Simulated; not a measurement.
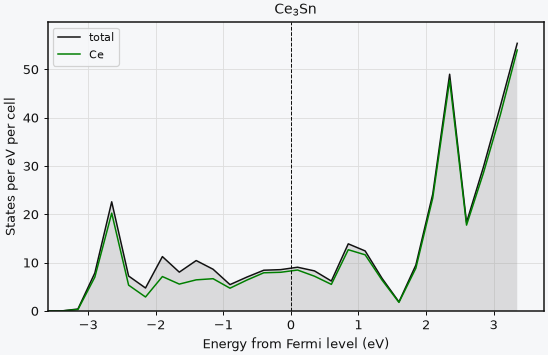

Density of states. Energies are counted from the Fermi level. The partial curves are projected on Löwdin-orthogonalised atomic shells.

Calculation on Ce$_{3}$Sn, space group Pm-3m (No. 221), 8 atoms in the cell, a database entry, rescaled; a = 9.96 Å, b = 4.98 Å, c = 4.98 Å, α = 90.00°, β = 90.00°, γ = 90.00°.

Level of theory: DFT with PBE, PAW plane waves, U = 6.01 eV, J = 0.87 eV on Ce f, spin-polarised, 2×4×4 k mesh, Fermi-Dirac smearing of 0.1 eV.

### What is the density of states at the Fermi level?

It is a metal. The density of states at the Fermi level is about 8.8 per eV and cell (mean within 0.25 eV), or 1.1 per atom.

### Which states dominate at the Fermi level?

By projected weight, the states within 0.3 eV of the Fermi level are Ce almost alone.

The run may have settled in a state above the lowest, so this need not be the ground state.

The run behind this (8 atoms in its input) took 2 min on one thread (processor not recorded). The program was a development build.
